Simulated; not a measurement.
# Structure of NaMgF₃

NaMgF₃, cubic, space group Pm3̄m (No. 221); a = 3.907 Å. Cell and atoms were relaxed with PBEsol.

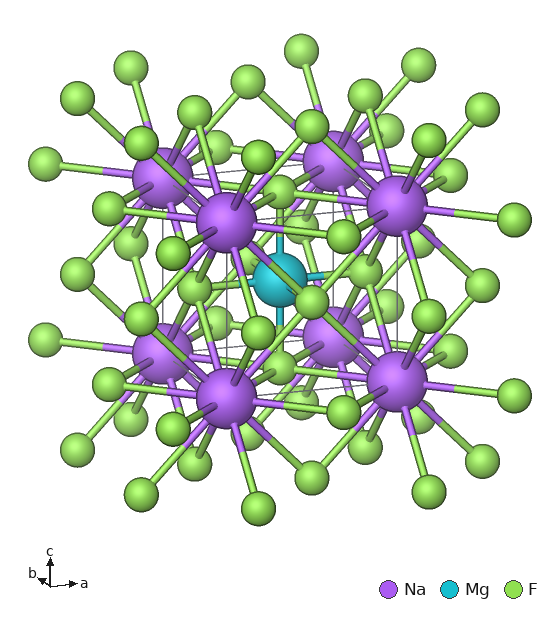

Thin lines mark the conventional cell. Atoms beyond the cell are drawn where they complete the neighbours of those inside.

Around each Na lie twelve F, at the corners of a regular cuboctahedron, 2.76 Å away. Each Mg has six F neighbours, 1.95 Å away, at the corners of a regular octahedron. The NaF₁₂ cuboctahedra share faces and corners with one another. The MgF₆ octahedra share corners with one another. Each F is bound to two Mg and four Na. Taken together, the bonds run through the whole crystal in three dimensions.

The conventional cell holds 1 formula unit in 59.7 Å³, which makes a density of 2.90 g/cm³. The structure is taken as given: this run doesn't tell whether it is the form that the compound takes at room conditions.

The run (cell relaxation, PBEsol, NaMgF3, 5 atoms, k-mesh 6×6×6, cutoff 420 eV) took 5.9 s on 4 threads of Intel Xeon Platinum 8259CL at 2.50GHz (Skylake/Cascade Lake), shared host.
